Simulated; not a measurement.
# Electronic density of states of MgCl₂

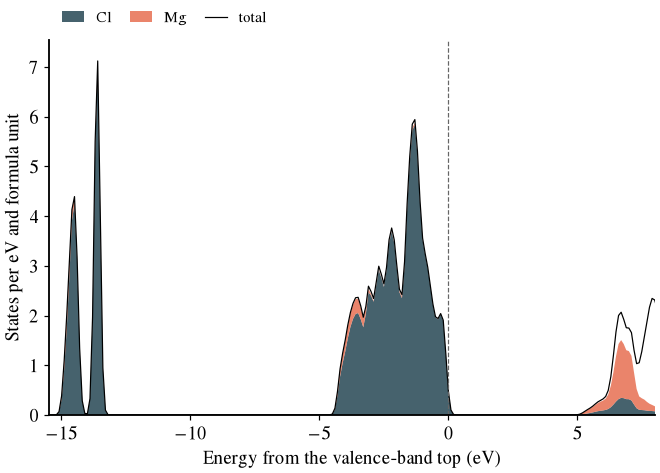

MgCl₂ (space group Pmma, No. 51); a = 6.321 Å, b = 3.669 Å and c = 6.510 Å. Computed with r²SCAN (a plane-wave cutoff of 500 eV and 4 × 8 × 4 k-points); the density of states was taken on 6 × 12 × 6 k-points. The curves are smoothed (Gaussian, σ = 0.1 eV). Zero is the top of the valence band. Much of the empty weight without a curve is what the projection leaves unassigned; the run counts them as Mg 3p, though other empty shells have a part in them.

At the top of the valence band, within 1 eV of its edge, the states are Cl 3p alone. The gap is 5.0 eV wide. Three groups of filled states stand apart in the plot, at least 0.6 eV from each other: 12 electrons per formula unit between −4.3 and 0.0 eV (Cl 3p leads), 2 electrons per formula unit between −13.7 and −13.5 eV (Cl 3s leads) and 2 electrons per formula unit between −14.9 and −14.3 eV (Cl 3s leads). The highest peak of filled states in the plot, at about −13.6 eV, is almost purely Cl 3s (97 %).

r²SCAN as a rule gives too small a gap. MgCl₂ normally takes another structure (R3̄m).

Measured cost: 30 s on 2 threads of Arm Neoverse V2, shared host (SCF, fields at the nuclei and DOS, r2SCAN, MgCl2, 6 atoms, k-mesh 4×8×4, cutoff 500 eV, dense mesh 6×12×6).
